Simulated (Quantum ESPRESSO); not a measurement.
# Neighbours in Mn₃ZnC, shell by shell

Mn₃ZnC in the cubic space group Pm3̄m, a = 3.815 Å. The picture shows the structure after relaxing cell and atoms with PBEsol in Quantum ESPRESSO.

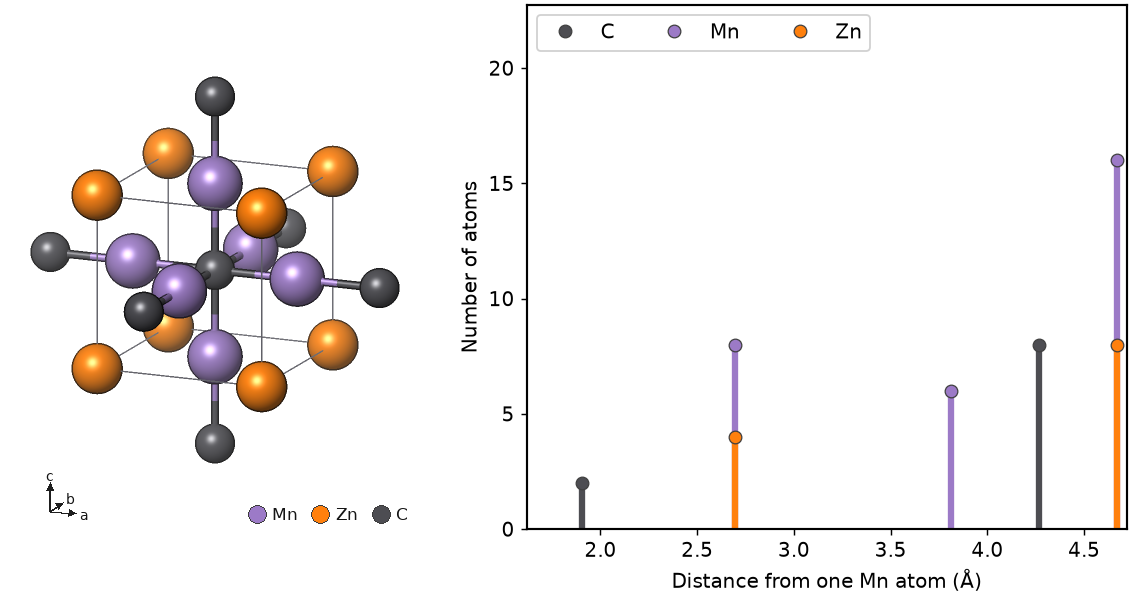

Counting outward from one Mn, the atoms come in shells: 2 C at 1.91 Å, 8 Mn at 2.70 Å, 4 Zn at 2.70 Å and 6 Mn at 3.81 Å. These are the distances at which a pair distribution function of the crystal peaks. The nearest other Mn atoms lie 2.70 Å away, 1.41 times as far as the first shell.

| distance (Å) | element | atoms |
| --- | --- | --- |
| 1.907 | C | 2 |
| 2.697 | Mn | 8 |
| 2.697 | Zn | 4 |
| 3.815 | Mn | 6 |
| 4.265 | C | 8 |
| 4.672 | Mn | 16 |
| 4.672 | Zn | 8 |

Measured cost: 4.1 min on 4 MPI ranks of Arm Neoverse V1, shared host (Quantum ESPRESSO's pw.x, cell relaxation, PBEsol, spin-polarised, Mn3ZnC, 5 atoms, k-mesh 6×6×6, cutoff 1306.1 eV).

[This study's Quantum ESPRESSO runs used version 7.5.]
